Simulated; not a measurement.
# The cluster Cs2F3 (doublet): one molecule under many settings

Aim: run the cluster Cs2F3 (doublet) under a spread of inputs, and see what each costs and gives.

The runs use an electronic-structure code, Gaussian basis; the settings change from run to run.

1 further run of the same task is left out (set aside as unsound or not needed). Runs told in other sessions of the task aren't counted.

### 1 The relaxed structure

An earlier r2SCAN-D4/def2-SVP relaxation fixed the geometry. Cs takes a core potential in def2 sets; no spin-orbit term is included.

5 atoms, charge 0, spin multiplicity 2.

Atoms are counted from 1 here; the program's logs count them from 0.

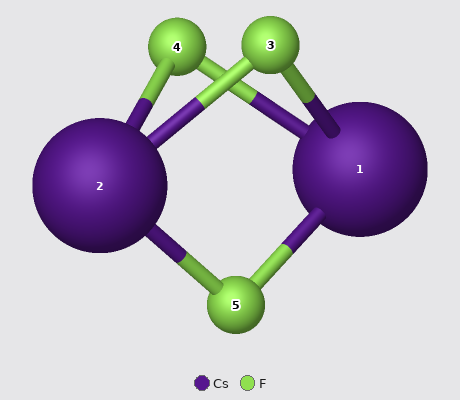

The geometry (caesium purple, fluorine green); atoms are numbered from 1 in the order of the file.

### 2 wB97M-V/def2-TZVP

Set apart from the defaults: the search for lower states set to off.

File in.yaml:

```yaml
crystal:
  periodic: [false, false, false]
  atoms:
    - {symbol: Cs, position_ang: [-1.739119, 0.360491, 1.083514]}
    - {symbol: Cs, position_ang: [1.596364, -1.001815, -0.882053]}
    - {symbol: F, position_ang: [-0.263577, 1.096233, -1.206982]}
    - {symbol: F, position_ang: [0.813858, 1.370626, 0.431855]}
    - {symbol: F, position_ang: [-0.407536, -1.825546, 0.573656]}
basis:
  gaussian: {orbitals: def2-TZVP}
magnetization: {spin_polarized: true, initial_magnetization: 1}
hamiltonian: {xc: {name: wB97M-V}}
scf: {lower_state_search: off}
output: {forces: true}
```

On the command line:

```bash
$ dft run in.yaml --threads 4 --pin off --events-out ev --progress --plain --max-ram 3916MiB
```

Standard output, shortened:

```text
Functional definition: wB97M-V
  name "wB97M-V"
  cite "Mardirossian & Head-Gordon, J. Chem. Phys. 144, 214110 (2016) doi:10.1063/1.4952647"
  cite "Becke, J. Chem. Phys. 107, 8554 (1997) doi:10.1063/1.475007"
  cite "Vydrov & Van Voorhis, J. Chem. Phys. 133, 244103 (2010) doi:10.1063/1.3521275"
  # Of w^i u^j: cxij and so on, Table III.
[...]
  gx(w, u) = 1 - cx + cx01*u + cx10*w
  gss(w, u) = css00 + css04*u^4 + css10*w + css20*w^2 + css43*w^4*u^3
  gos(w, u) = cos00 + cos10*w + (cos20 + cos21*u)*w^2 + (cos60 + cos61*u)*w^6
[...]
      + integral(e_c_pw_mod_opposite_spin*gos(b97_w_opposite, b97_u_opposite)) + vv10(b, c)
[...]
1104 factors; their error is unknown
355 factors; integrals over basis functions are off by at most 4.1e-5 eV
[...]
mean field -9248.04827468 eV, -339.8595055420 hartree, gradient 2.5e-6 eV, S^2 0.756156; 0 other end points of the search recorded, 0 dependent functions left out
[...]
reference -9248.04840587 eV, -339.8595103634 hartree; 23, 22 occupied and 128, 129 virtual orbitals, 1104 factors
Total energy: -9248.04840587 eV, -339.8595103634 hartree
Atom 0 at    -1.739119     0.360491     1.083514 Å, force    -0.094891    -0.009074     0.063615 eV/Å
Atom 1 at     1.596364    -1.001815    -0.882053 Å, force     0.073248    -0.077138    -0.035215 eV/Å
Atom 2 at    -0.263577     1.096233    -1.206982 Å, force     0.155051     0.092748     0.197922 eV/Å
Atom 3 at     0.813858     1.370626     0.431855 Å, force    -0.128281     0.020517    -0.234261 eV/Å
Atom 4 at    -0.407536    -1.825546     0.573656 Å, force    -0.005127    -0.027053     0.007938 eV/Å
Dipole moment:    -0.023410    -0.107895     0.033632 e Å
Checks for a lower state left out: stability, starts, cluster_reference, orbital_swaps, neighbouring_geometries, increment
```

Wall time 15 s (4 threads of Arm Neoverse V1, shared host).

Largest force 0.268 eV/Å, dipole 0.55 D, ⟨S²⟩ 0.756.

### 3 wB97/def2-SVP

Options: charge -1, multiplicity 1, high accuracy.

Edit in.yaml of step 2 so:

```diff
@@ -9,6 +9,7 @@
 basis:
-  gaussian: {orbitals: def2-TZVP}
-magnetization: {spin_polarized: true, initial_magnetization: 1}
-hamiltonian: {xc: {name: wB97M-V}}
-scf: {lower_state_search: off}
+  gaussian: {orbitals: def2-SVP}
+total_charge: -1
+hamiltonian: {xc: {name: wB97}}
+accuracy: high
+scf: {omitted_lower_state_checks: [starts]}
 output: {forces: true}
```

Launched as before.

Standard output, shortened:

```text
Functional definition: wB97
  name "wB97"
  cite "Chai & Head-Gordon, J. Chem. Phys. 128, 084106 (2008) doi:10.1063/1.2834918"
  cite "Becke, J. Chem. Phys. 107, 8554 (1997) doi:10.1063/1.475007"
[...]
  # The coefficients of nought are those of the uniform gas.
[...]
      + integral(e_c_pw_opposite_spin*poly(b97_u_opposite, 1, cos1, cos2, cos3, cos4))
[...]
1788 factors; integrals over basis functions are off by at most 4.6e-9 eV
765 factors; integrals over basis functions are off by at most 1.6e-9 eV
[...]
mean field -9242.62510224 eV, -339.6602076311 hartree, gradient 1.2e-8 eV, S^2 0.000000; 0 other end points of the search recorded, 0 dependent functions left out
[...]
reference -9242.62510133 eV, -339.6602075975 hartree; 23, 23 occupied and 67, 67 virtual orbitals, 1788 factors
Total energy: -9242.62510133 eV, -339.6602075975 hartree
Atom 0 at    -1.739119     0.360491     1.083514 Å, force     1.246045     0.538384    -0.909930 eV/Å
Atom 1 at     1.596364    -1.001815    -0.882053 Å, force    -0.819743     1.381868     0.307542 eV/Å
Atom 2 at    -0.263577     1.096233    -1.206982 Å, force    -2.535008    -1.308401    -3.397557 eV/Å
Atom 3 at     0.813858     1.370626     0.431855 Å, force     2.222647    -0.096598     3.838688 eV/Å
Atom 4 at    -0.407536    -1.825546     0.573656 Å, force    -0.113941    -0.515254     0.161257 eV/Å
Dipole moment:    -0.240432    -1.081587     0.339573 e Å
Checks for a lower state left out: starts
```

Wall time 21 s (4 threads of Arm Neoverse V1, shared host); peak memory 0.97 GiB.

Largest force 4.437 eV/Å.

### 4 wB97M-V/def2-SVP

Edit in.yaml of step 3 so:

```diff
@@ -10,6 +10,4 @@
   gaussian: {orbitals: def2-SVP}
-total_charge: -1
-hamiltonian: {xc: {name: wB97}}
-accuracy: high
-scf: {omitted_lower_state_checks: [starts]}
+magnetization: {spin_polarized: true, initial_magnetization: 1}
+hamiltonian: {xc: {name: wB97M-V}}
 output: {forces: true}
```

The command is unchanged.

Standard output, shortened:

```text
Functional definition: wB97M-V
  name "wB97M-V"
  cite "Mardirossian & Head-Gordon, J. Chem. Phys. 144, 214110 (2016) doi:10.1063/1.4952647"
  cite "Becke, J. Chem. Phys. 107, 8554 (1997) doi:10.1063/1.475007"
  cite "Vydrov & Van Voorhis, J. Chem. Phys. 133, 244103 (2010) doi:10.1063/1.3521275"
  # Of w^i u^j: cxij and so on, Table III.
[...]
  gx(w, u) = 1 - cx + cx01*u + cx10*w
  gss(w, u) = css00 + css04*u^4 + css10*w + css20*w^2 + css43*w^4*u^3
  gos(w, u) = cos00 + cos10*w + (cos20 + cos21*u)*w^2 + (cos60 + cos61*u)*w^6
[...]
      + integral(e_c_pw_mod_opposite_spin*gos(b97_w_opposite, b97_u_opposite)) + vv10(b, c)
851 factors; integrals over basis functions are off by at most 3.7e-4 eV
298 factors; integrals over basis functions are off by at most 3.4e-5 eV
[...]
mean field -9237.45441358 eV, -339.4701883275 hartree, gradient 8.3e-5 eV, S^2 0.755030; 0 other end points of the search recorded, 0 dependent functions left out
[...]
reference -9237.45449568 eV, -339.4701913447 hartree; 23, 22 occupied and 67, 68 virtual orbitals, 851 factors
Total energy: -9237.45449568 eV, -339.4701913447 hartree
Atom 0 at    -1.739119     0.360491     1.083514 Å, force     0.075795    -0.026710    -0.045706 eV/Å
Atom 1 at     1.596364    -1.001815    -0.882053 Å, force    -0.076170     0.035936     0.044100 eV/Å
Atom 2 at    -0.263577     1.096233    -1.206982 Å, force     0.193378     0.017313     0.315326 eV/Å
Atom 3 at     0.813858     1.370626     0.431855 Å, force    -0.206917    -0.084720    -0.294870 eV/Å
Atom 4 at    -0.407536    -1.825546     0.573656 Å, force     0.013913     0.058181    -0.018850 eV/Å
Dipole moment:    -0.021022    -0.097174     0.030260 e Å
```

It took 20 s on 4 threads of Arm Neoverse V1, shared host; peak memory 0.77 GiB.

Largest force 0.370 eV/Å, dipole 0.50 D, ⟨S²⟩ 0.755.

### 5 B97/def2-SVPD

This run has density fitting with def2-universal-jkfit.

Edit in.yaml of step 4 so:

```diff
@@ -9,5 +9,5 @@
 basis:
-  gaussian: {orbitals: def2-SVP}
+  gaussian: {orbitals: def2-SVPD, fitting: {mean_field: def2-universal-jkfit}}
 magnetization: {spin_polarized: true, initial_magnetization: 1}
-hamiltonian: {xc: {name: wB97M-V}}
-output: {forces: true}
+hamiltonian: {xc: {name: B97}}
+scf: {omitted_lower_state_checks: [starts]}
```

The command is unchanged.

Standard output, shortened:

```text
Functional definition: B97
  name "B97"
  cite "Becke, J. Chem. Phys. 107, 8554 (1997) doi:10.1063/1.475007"
[...]
      + integral(e_c_pw_opposite_spin*poly(b97_u_opposite, cos0, cos1, cos2))
[...]
491 factors; integrals over basis functions are off by at most 2.7e-1 eV
[...]
mean field -9241.55461526 eV, -339.6208679601 hartree, gradient 6.9e-5 eV, S^2 0.755970; 0 other end points of the search recorded, 0 dependent functions left out
reference -9241.55466116 eV, -339.6208696469 hartree; 23, 22 occupied and 100, 101 virtual orbitals, 491 factors
Total energy: -9241.55466116 eV, -339.6208696469 hartree
Checks for a lower state left out: starts
```

Wall time 11 s (4 threads of Arm Neoverse V1, shared host); peak memory 0.65 GiB.

⟨S²⟩ 0.756.

### 6 All runs side by side

```
            level  charge  multiplicity  geometry  functions  energy (eV)  time
wB97M-V/def2-TZVP       0             2   relaxed        151    -9248.048  15 s
    wB97/def2-SVP      -1             1   relaxed         90    -9242.625  21 s
 wB97M-V/def2-SVP       0             2   relaxed         90    -9237.454  20 s
    B97/def2-SVPD       0             2   relaxed        123    -9241.555  11 s
```

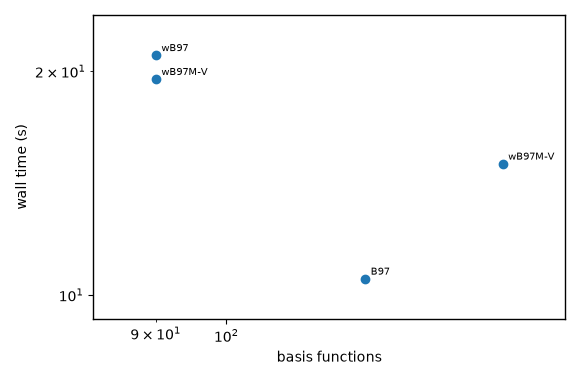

Wall time against the number of basis functions (shared host).

### 7 Outcome

```
                                         quantity                value
                                             runs                    4
                                         quickest  B97/def2-SVPD, 11 s
                                          slowest  wB97/def2-SVP, 21 s
spread of total energies, same state and geometry              10.6 eV
                  dipole, same state and geometry       0.50 to 0.55 D
```

In words: The times lie within a factor of two. Total energies at one charge and spin differ by 11 eV between levels, so only differences within one level mean anything. At the r2SCAN-D4/def2-SVP geometry and in the same state, the sound runs without point charges leave forces up to 0.37 eV/Å (wB97M-V/def2-SVP).
